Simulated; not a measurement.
# K on the Sb site in KSbO₃: how the atoms around it move

K on the Sb site in KSbO₃, a crystal with space group R3̄: charge state −1, in a supercell of 40 atoms whose total spin moment was set to 1 μB. The atoms were relaxed with PBEsol.

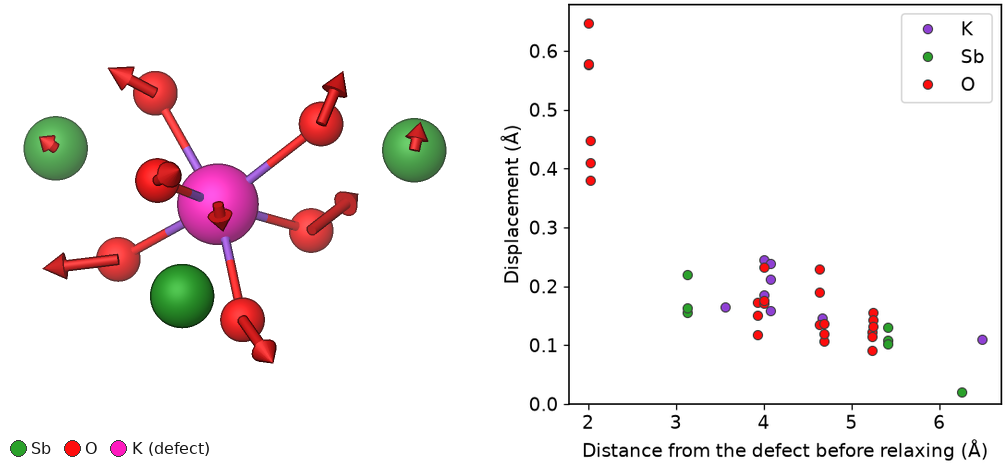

Left: the surroundings of the defect before relaxing, with arrows 2 times as long as the displacements. Right: how far each other atom moves.

The nearest neighbours of the K atom are six O. Their distance from it grows from 2.02 to 2.46 Å on average. They don't all do so alike: afterwards they lie between 2.43 and 2.51 Å away. K itself leaves the site's centre by 0.25 Å. The largest displacement of another atom is 0.65 Å; beyond 3.4 Å, half the shortest distance between a defect and its periodic image, no atom moves by more than 0.25 Å.

Cost of the run (relaxation of atoms, PBEsol, spin-polarised, K9Sb7O24, 40 atoms, charge -1, k-mesh 1×1×1, cutoff 420 eV): 97 s of wall time on 4 threads of Arm Neoverse V1, shared host.
